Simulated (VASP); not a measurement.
# A VASP study of NbB2 (PBEsol): structure first, properties next, part 3 of 4

What structure and properties does PBEsol give NbB2, and how near are they to the measured ones? The start is a cell from a database of measured crystal structures.

VASP 6.6.1; PBEsol; plane waves and PAW (Nb_sv, B).

Still holding for the runs below: This run has no spin polarisation. Its electron count is odd, so without a moment it is a metal by construction.

So far. Step 4 (Bands along the symmetry lines (PBEsol)): There is no gap at this level. Step 5 (Density of states (PBEsol)): The finer mesh and the other smearing move the Fermi level by -0.13 eV from the 7×7×6 run, one measure of the sampling error in the zero of the bands above. Of the states within 0.3 eV of the Fermi level, the largest shares in the PAW spheres are Nb d 58 % and B p 14 %. The relaxed cell has a = 3.087, c = 3.306 Å (conventional setting).

The database entry behind the starting cell differs from later determinations by our own check (an axis about 1.2 % long against later determinations), so it need not match the best structure at ambient conditions.

## (6) Vibrations at Γ (PBEsol)

Zone-centre modes test whether the atoms sit at a minimum within this cell. IBRION = 8 takes the force constants from linear response, which needs tightly converged orbitals.

File INCAR:

```
SYSTEM = NbB2
PREC = Accurate
ENCUT = 420
EDIFF = 1E-08
NELM = 100
ISMEAR = 1
SIGMA = 0.2
LREAL = .FALSE.
ALGO = Normal
GGA = PS
NBANDS = 15
LORBIT = 11
LWAVE = .FALSE.
LCHARG = .FALSE.
KPAR = 2
IBRION = 8
ISIF = 2
```

File POSCAR:

```
NbB2
1.0
    3.0873590355      0.0000000000      0.0000000000
   -1.5436795177      2.6737313554      0.0000000000
    0.0000000000      0.0000000000      3.3061523506
Nb B
1 2
Direct
    0.0000000000      0.0000000000      0.0000000000
    0.3333333333      0.6666666667      0.5000000000
    0.6666666667      0.3333333333      0.5000000000
```

File KPOINTS:

```
Automatic mesh
0
Gamma
14 14 12
0 0 0
```

Potentials, in the order of the species: Nb_sv and B (PBE family, release 64).

Run with:

```
> mpirun -np 2 vasp_std
```

The log of the run:

```text
[... set-up lines as in an earlier step ...]
 entering main loop
       N       E                     dE             d eps       ncg     rms          rms(c)
DAV:   1     0.115287229094E+03    0.11529E+03   -0.89245E+03  5056   0.106E+03
DAV:   2    -0.256926559924E+02   -0.14098E+03   -0.13737E+03  6356   0.369E+02
DAV:   3    -0.304907265900E+02   -0.47981E+01   -0.47262E+01  7986   0.588E+01
DAV:   4    -0.306621712530E+02   -0.17144E+00   -0.17128E+00  6533   0.103E+01
DAV:   5    -0.306665799071E+02   -0.44087E-02   -0.44075E-02  8152   0.147E+00    0.123E+01
DAV:   6    -0.273842556539E+02    0.32823E+01   -0.12857E+01  8000   0.271E+01    0.311E+00
DAV:   7    -0.274047974860E+02   -0.20542E-01   -0.48514E-01  6189   0.576E+00    0.204E+00
DAV:   8    -0.274028172176E+02    0.19803E-02   -0.60749E-02  8850   0.212E+00    0.347E-01
DAV:   9    -0.274023467169E+02    0.47050E-03   -0.62400E-03  7689   0.687E-01    0.122E-01
DAV:  10    -0.274022268764E+02    0.11984E-03   -0.58881E-04  6635   0.239E-01    0.316E-02
DAV:  11    -0.274022262380E+02    0.63836E-06   -0.34823E-05  7418   0.590E-02    0.130E-02
DAV:  12    -0.274022249510E+02    0.12871E-05   -0.33869E-06  8252   0.131E-02    0.194E-03
DAV:  13    -0.274022249194E+02    0.31544E-07   -0.19945E-07  6442   0.472E-03    0.995E-04
DAV:  14    -0.274022249138E+02    0.56259E-08   -0.10455E-08  4700   0.107E-03
   1 F= -.27402225E+02 E0= -.27402363E+02  d E =0.414664E-03
 Linear response reoptimize wavefunctions to high precision
DAV:   1    -0.274022248986E+02    0.15238E-07   -0.59461E-09  7691   0.641E-04
DAV:   2    -0.274022248985E+02    0.84128E-11   -0.15216E-10  3423   0.114E-04
 Linear response DOF=           4
 Linear response progress:
  Degree of freedom:   1/  4
       N       E                     dE             d eps       ncg     rms          rms(c)
RMM:   1    -0.553475939747E+00   -0.55348E+00    0.58615E+00 13128   0.267E+01
RMM:   2    -0.453170409532E+00    0.10031E+00   -0.46700E-01 18144   0.529E+00    0.173E-01
RMM:   3    -0.451864197312E+00    0.13062E-02   -0.34593E-02 22583   0.142E+00    0.867E-02
RMM:   4    -0.452085797205E+00   -0.22160E-03   -0.10583E-02 29840   0.533E-01    0.365E-02
RMM:   5    -0.452314398962E+00   -0.22860E-03   -0.10537E-03 28825   0.185E-01    0.234E-02
RMM:   6    -0.452234011343E+00    0.80388E-04   -0.42289E-04 28128   0.104E-01    0.554E-03
RMM:   7    -0.452221460695E+00    0.12551E-04   -0.17092E-04 30785   0.499E-02    0.393E-03
RMM:   8    -0.452156468327E+00    0.64992E-04   -0.62105E-05 30128   0.298E-02    0.544E-03
RMM:   9    -0.452124431046E+00    0.32037E-04    0.65838E-05 30100   0.196E-02    0.357E-03
RMM:  10    -0.452137084019E+00   -0.12653E-04   -0.23189E-05 31824   0.131E-02    0.301E-03
RMM:  11    -0.452135442404E+00    0.16416E-05   -0.36110E-05 29981   0.967E-03    0.205E-03
RMM:  12    -0.452141577225E+00   -0.61348E-05   -0.31205E-05 29118   0.737E-03    0.189E-03
RMM:  13    -0.452146787349E+00   -0.52101E-05   -0.12611E-05 29834   0.570E-03    0.176E-03
RMM:  14    -0.452158170029E+00   -0.11383E-04   -0.71507E-06 28528   0.476E-03    0.142E-03
RMM:  15    -0.452160947198E+00   -0.27772E-05    0.13999E-05 27653   0.404E-03    0.438E-04
RMM:  16    -0.452160389467E+00    0.55773E-06    0.74537E-07 27962   0.317E-03    0.239E-04
RMM:  17    -0.452160349550E+00    0.39917E-07    0.42276E-06 27878   0.268E-03    0.548E-05
RMM:  18    -0.452162428642E+00   -0.20791E-05   -0.56540E-06 30547   0.215E-03    0.549E-05
RMM:  19    -0.452163129369E+00   -0.70073E-06   -0.70422E-06 31242   0.179E-03    0.694E-05
RMM:  20    -0.452161816398E+00    0.13130E-05   -0.50320E-06 27284   0.159E-03    0.141E-04
RMM:  21    -0.452162859891E+00   -0.10435E-05   -0.40546E-06 25435   0.137E-03    0.130E-04
RMM:  22    -0.452164091167E+00   -0.12313E-05   -0.18169E-06 27321   0.123E-03    0.987E-05
RMM:  23    -0.452165478911E+00   -0.13877E-05   -0.24419E-07 28757   0.110E-03    0.548E-05
RMM:  24    -0.452166023141E+00   -0.54423E-06   -0.12886E-06 29603   0.909E-04    0.490E-05
RMM:  25    -0.452165946489E+00    0.76652E-07    0.26382E-07 30484   0.783E-04    0.604E-05
RMM:  26    -0.452166293758E+00   -0.34727E-06   -0.31185E-06 30146   0.691E-04    0.707E-05
RMM:  27    -0.452166204739E+00    0.89020E-07   -0.12034E-06 28807   0.615E-04    0.781E-05
RMM:  28    -0.452166312960E+00   -0.10822E-06   -0.18786E-06 29728   0.549E-04    0.873E-05
RMM:  29    -0.452166850249E+00   -0.53729E-06   -0.22084E-06 31322   0.523E-04    0.747E-05
 first order change of Fermi-energy  -0.84833E-03
 force on displaced ion       1 direction 1 : -12.220   0.000   0.000
 Linear response progress:
  Degree of freedom:   2/  4
       N       E                     dE             d eps       ncg     rms          rms(c)
RMM:   1    -0.609973744329E+00   -0.60997E+00    0.54331E+00  5605   0.264E+01
RMM:   2    -0.515251566719E+00    0.94722E-01   -0.46857E-01  7616   0.517E+00    0.180E-01
RMM:   3    -0.513932380238E+00    0.13192E-02   -0.32303E-02  8963   0.133E+00    0.916E-02
RMM:   4    -0.514842500635E+00   -0.91012E-03   -0.12217E-02 11350   0.490E-01    0.442E-02
RMM:   5    -0.514968899940E+00   -0.12640E-03   -0.98981E-04 11936   0.159E-01    0.298E-02
RMM:   6    -0.514739420270E+00    0.22948E-03   -0.38580E-04 11095   0.938E-02    0.841E-03
RMM:   7    -0.514746910743E+00   -0.74905E-05   -0.14839E-04 12069   0.416E-02    0.313E-03
RMM:   8    -0.514705392179E+00    0.41519E-04   -0.65120E-05 12269   0.236E-02    0.294E-03
RMM:   9    -0.514695048263E+00    0.10344E-04   -0.34130E-05 12257   0.149E-02    0.157E-03
RMM:  10    -0.514699912307E+00   -0.48640E-05   -0.19280E-05 12741   0.968E-03    0.617E-04
RMM:  11    -0.514697352838E+00    0.25595E-05   -0.11584E-05 12160   0.641E-03    0.947E-04
RMM:  12    -0.514701043016E+00   -0.36902E-05   -0.54909E-06 11469   0.497E-03    0.378E-04
RMM:  13    -0.514704400783E+00   -0.33578E-05   -0.43629E-06 12452   0.359E-03    0.223E-04
RMM:  14    -0.514706391912E+00   -0.19911E-05   -0.26232E-06 12061   0.264E-03    0.206E-04
RMM:  15    -0.514709007966E+00   -0.26161E-05   -0.19636E-06 11437   0.210E-03    0.165E-04
RMM:  16    -0.514710081492E+00   -0.10735E-05   -0.12615E-06 11974   0.162E-03    0.148E-04
RMM:  17    -0.514712017435E+00   -0.19359E-05   -0.11877E-06 11203   0.136E-03    0.103E-04
RMM:  18    -0.514714859501E+00   -0.28421E-05   -0.68567E-07 11339   0.119E-03    0.406E-05
RMM:  19    -0.514714708205E+00    0.15130E-06   -0.61273E-07 11742   0.865E-04    0.333E-05
RMM:  20    -0.514714671833E+00    0.36372E-07   -0.40669E-07 12611   0.694E-04    0.343E-05
RMM:  21    -0.514715201639E+00   -0.52981E-06   -0.32631E-07 11196   0.599E-04    0.224E-05
RMM:  22    -0.514715601279E+00   -0.39964E-06   -0.28352E-07 11742   0.503E-04    0.133E-05
RMM:  23    -0.514715661284E+00   -0.60006E-07   -0.22716E-07 12688   0.412E-04    0.145E-05
RMM:  24    -0.514715963243E+00   -0.30196E-06   -0.15080E-07 11393   0.366E-04    0.607E-06
RMM:  25    -0.514716114910E+00   -0.15167E-06   -0.14032E-07 12001   0.309E-04    0.482E-06
RMM:  26    -0.514716181997E+00   -0.67086E-07   -0.88898E-08 12725   0.263E-04    0.433E-06
RMM:  27    -0.514716196285E+00   -0.14288E-07   -0.90814E-08 12014   0.226E-04    0.671E-06
RMM:  28    -0.514716177418E+00    0.18867E-07   -0.64438E-08 10971   0.198E-04    0.994E-06
RMM:  29    -0.514716194233E+00   -0.16815E-07   -0.75348E-08 10319   0.174E-04    0.115E-05
RMM:  30    -0.514716200361E+00   -0.61280E-08   -0.37400E-08 10117   0.155E-04    0.129E-05
 first order change of Fermi-energy   0.75237E-03
 force on displaced ion       1 direction 3 :   0.000  -0.000 -15.368
 Linear response progress:
  Degree of freedom:   3/  4
       N       E                     dE             d eps       ncg     rms          rms(c)
RMM:   1    -0.493311765431E-01   -0.49331E-01   -0.28482E-02 51628   0.116E+00
RMM:   2    -0.437962928384E-01    0.55349E-02   -0.28530E-03 39597   0.338E-01    0.153E-01
RMM:   3    -0.437359074681E-01    0.60385E-04   -0.96179E-04 40766   0.162E-01    0.753E-02
RMM:   4    -0.442909506626E-01   -0.55504E-03   -0.59790E-04 38756   0.127E-01    0.860E-03
RMM:   5    -0.442811097875E-01    0.98409E-05   -0.93737E-05 47406   0.445E-02    0.337E-03
RMM:   6    -0.442863621476E-01   -0.52524E-05   -0.17601E-05 50296   0.146E-02    0.188E-03
RMM:   7    -0.442873056068E-01   -0.94346E-06   -0.35245E-06 49462   0.613E-03    0.406E-04
RMM:   8    -0.442859161028E-01    0.13895E-05   -0.89924E-07 52264   0.261E-03    0.145E-04
RMM:   9    -0.442868894824E-01   -0.97338E-06   -0.25510E-07 52968   0.109E-03    0.706E-05
RMM:  10    -0.442863330284E-01    0.55645E-06   -0.12543E-07 52413   0.492E-04    0.342E-05
RMM:  11    -0.442865681781E-01   -0.23515E-06   -0.69715E-08 53108   0.231E-04    0.126E-05
RMM:  12    -0.442865389848E-01    0.29193E-07   -0.39875E-08 53646   0.113E-04    0.555E-06
RMM:  13    -0.442865414591E-01   -0.24743E-08   -0.21076E-08 53065   0.599E-05    0.366E-06
 first order change of Fermi-energy   0.39987E-04
 force on displaced ion       2 direction 1 : -16.588   0.001   0.000
 Linear response progress:
  Degree of freedom:   4/  4
       N       E                     dE             d eps       ncg     rms          rms(c)
RMM:   1    -0.482735965313E-01   -0.48274E-01   -0.97724E-03 18099   0.125E+00
RMM:   2    -0.444305388426E-01    0.38431E-02   -0.24944E-03 13461   0.348E-01    0.117E-01
RMM:   3    -0.443955854408E-01    0.34953E-04   -0.10474E-03 14623   0.173E-01    0.552E-02
RMM:   4    -0.447829729463E-01   -0.38739E-03   -0.45629E-04 14924   0.108E-01    0.116E-02
RMM:   5    -0.448313378996E-01   -0.48365E-04   -0.77268E-05 16716   0.457E-02    0.342E-03
RMM:   6    -0.448532011905E-01   -0.21863E-04   -0.14561E-05 16876   0.173E-02    0.131E-03
RMM:   7    -0.448413478436E-01    0.11853E-04   -0.31163E-06 17228   0.741E-03    0.366E-04
RMM:   8    -0.448446471349E-01   -0.32993E-05   -0.86483E-07 17247   0.349E-03    0.247E-04
RMM:   9    -0.448432530182E-01    0.13941E-05   -0.23841E-07 17772   0.163E-03    0.427E-05
RMM:  10    -0.448432482631E-01    0.47551E-08   -0.48323E-08 18486   0.715E-04    0.355E-05
 first order change of Fermi-energy  -0.38669E-04
 force on displaced ion       2 direction 3 :   0.000   0.000  -9.909
 Linear response finished
```

The job ended after 11 min (2 MPI ranks of AMD EPYC 7R43, shared host; peak memory 0.99 GiB).

From OUTCAR (step 6):

```text
   k-points           NKPTS =    168   k-points in BZ     NKDIM =    168   number of bands    NBANDS=     15

   NELECT =      19.0000    total number of electrons

  Total        0.1233409      0.1233409     -0.3386898      0.0000000     -0.0000000     -0.0000000
  in kB        7.2408561      7.2408561    -19.8831361      0.0000000     -0.0000000     -0.0000000
  external PRESSURE =      -1.8004746 kB  Pullay stress =       0.0000000 kB

 POSITION                                       TOTAL-FORCE (eV/Angst)
 -----------------------------------------------------------------------------------
      0.00000      0.00000      0.00000        -0.000000      0.000000     -0.000000
     -0.00000      1.78249      1.65308        -0.000000      0.000000      0.000000
      1.54368      0.89124      1.65308         0.000000     -0.000000     -0.000000
 -----------------------------------------------------------------------------------
    total drift:                               -0.000000      0.000000      0.000000

 Eigenvectors and eigenvalues of the dynamical matrix
 ----------------------------------------------------

   1 f  =   24.744203 THz   155.472414 2PiTHz  825.377773 cm-1   102.333755 meV
             X         Y         Z           dx          dy          dz
      0.000000  0.000000  0.000000    -0.000000   -0.000000    0.000000
     -0.000000  1.782488  1.653076     0.259282    0.657855    0.000000
      1.543680  0.891244  1.653076    -0.259282   -0.657855   -0.000000

   2 f  =   24.744203 THz   155.472414 2PiTHz  825.377773 cm-1   102.333755 meV
             X         Y         Z           dx          dy          dz
      0.000000  0.000000  0.000000    -0.000000   -0.000000    0.000000
     -0.000000  1.782488  1.653076     0.657855   -0.259282   -0.000000
      1.543680  0.891244  1.653076    -0.657855    0.259282    0.000000

   3 f  =   16.565727 THz   104.085531 2PiTHz  552.573165 cm-1    68.510310 meV
             X         Y         Z           dx          dy          dz
      0.000000  0.000000  0.000000     0.000000    0.000000   -0.000000
     -0.000000  1.782488  1.653076    -0.000000   -0.000000   -0.707107
      1.543680  0.891244  1.653076    -0.000000   -0.000000    0.707107

   4 f  =   14.630088 THz    91.923552 2PiTHz  488.007195 cm-1    60.505154 meV
             X         Y         Z           dx          dy          dz
      0.000000  0.000000  0.000000     0.000000    0.000000    0.434585
     -0.000000  1.782488  1.653076    -0.000000   -0.000000   -0.636842
      1.543680  0.891244  1.653076    -0.000000   -0.000000   -0.636842

   5 f  =   13.033290 THz    81.890573 2PiTHz  434.743742 cm-1    53.901330 meV
             X         Y         Z           dx          dy          dz
      0.000000  0.000000  0.000000    -0.159510   -0.404705   -0.000000
     -0.000000  1.782488  1.653076     0.233468    0.592349   -0.000000
      1.543680  0.891244  1.653076     0.233468    0.592349   -0.000000

   6 f  =   13.033290 THz    81.890573 2PiTHz  434.743742 cm-1    53.901330 meV
             X         Y         Z           dx          dy          dz
      0.000000  0.000000  0.000000    -0.404705    0.159510    0.000000
     -0.000000  1.782488  1.653076     0.592349   -0.233468   -0.000000
      1.543680  0.891244  1.653076     0.592349   -0.233468   -0.000000

   7 f/i=    0.001462 THz     0.009185 2PiTHz    0.048760 cm-1     0.006045 meV
             X         Y         Z           dx          dy          dz
      0.000000  0.000000  0.000000     0.000000    0.000000   -0.900631
     -0.000000  1.782488  1.653076     0.000000    0.000000   -0.307298
      1.543680  0.891244  1.653076     0.000000    0.000000   -0.307298

   8 f/i=    0.007395 THz     0.046465 2PiTHz    0.246677 cm-1     0.030584 meV
             X         Y         Z           dx          dy          dz
      0.000000  0.000000  0.000000    -0.773761    0.460503   -0.000000
     -0.000000  1.782488  1.653076    -0.264325    0.157313   -0.000000
      1.543680  0.891244  1.653076    -0.264325    0.157313   -0.000000

   9 f/i=    0.007395 THz     0.046465 2PiTHz    0.246677 cm-1     0.030584 meV
             X         Y         Z           dx          dy          dz
      0.000000  0.000000  0.000000    -0.460503   -0.773761   -0.000000
     -0.000000  1.782488  1.653076    -0.157313   -0.264325   -0.000000
      1.543680  0.891244  1.653076    -0.157313   -0.264325   -0.000000

 ELASTIC MODULI CONTR FROM IONIC RELAXATION (kBar)
 Direction    XX          YY          ZZ          XY          YZ          ZX
 --------------------------------------------------------------------------------
 XX          -0.1597      0.1597     -0.0000     -0.0000      0.0000      0.0000
 YY           0.1597     -0.1597      0.0000     -0.0000     -0.0000      0.0000
 ZZ          -0.0000      0.0000     -0.0000      0.0000     -0.0000      0.0000
 XY          -0.0000     -0.0000      0.0000     -0.1597      0.0000      0.0000
 YZ           0.0000     -0.0000     -0.0000      0.0000     -0.0000      0.0000
 ZX           0.0000      0.0000      0.0000      0.0000      0.0000      0.0000
 --------------------------------------------------------------------------------

[... 6 parts as in an earlier step ...]

[... 4 further parts left out ...]
```

Energies printed during the response cycles are not total energies of the cell.

This step gave:

```yaml
bands: 15
irreducible_k_points: 168
pressure_of_the_cell: -0.1800 GPa
largest_force_of_the_cell: 0 eV/Å
fermi_energy: 12.62 eV
```

The modes at Γ (shares of kinetic energy by element, %):

| mode | frequency (cm⁻¹) | symmetry | Nb % | B % |
| --- | --- | --- | --- | --- |
| 1 | -0.2 | acoustic | 81 | 19 |
| 2 | -0.2 | acoustic | 81 | 19 |
| 3 | 0.0 | acoustic | 81 | 19 |
| 4 | 434.7 | E1u | 19 | 81 |
| 5 | 434.7 | E1u | 19 | 81 |
| 6 | 488.0 | A2u | 19 | 81 |
| 7 | 552.6 | Bg | 0 | 100 |
| 8 | 825.4 | E2g | 0 | 100 |
| 9 | 825.4 | E2g | 0 | 100 |

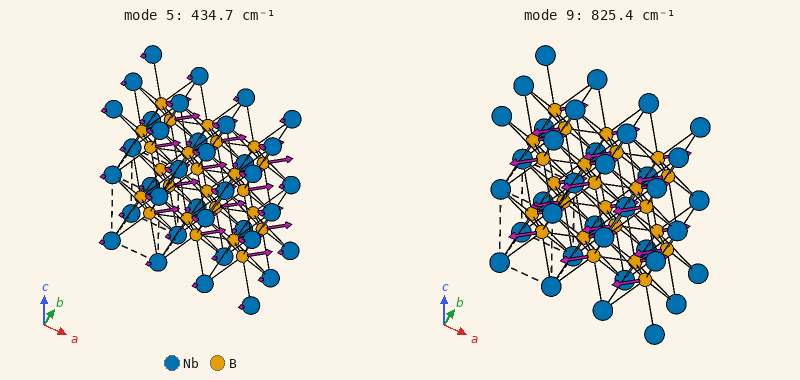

Displacement patterns of modes 5 and 9 at Γ; arrows are exaggerated. 3×2×2 cells are drawn. Some periodic images of atoms are drawn too.

The three acoustic modes lie within 0.2 cm⁻¹ of zero, and all others are real. By the characters of their eigenvectors the optical modes sort into (cm⁻¹) Raman active: E2g 825; infrared active: E1u 435, A2u 488; silent: Bg 553. B labels carry no number here, since it depends on the setting of the axes. With a centre of inversion no mode is active in both.

(Continued in part 4 of 4.)

[Lines on the potential files, build, host, timing and source positions are cut from VASP's logs without a mark.]

[Logs are printed without paths, hosts, clocks, repeated set-up lines and the standing remarks that a program may print on its own settings, such as how far it seeks lower states.]

[Hosts, paths, dates, database ids (printed as entryN), source tags and the programs' standing remarks are cut or masked in the printed files.]

[A measured line is paired with the nearest computed mode of its activity, which favours agreement.]

[In band tables of VASP the shares of atoms and orbitals are scaled to a sum of 1 inside the atoms' spheres.]
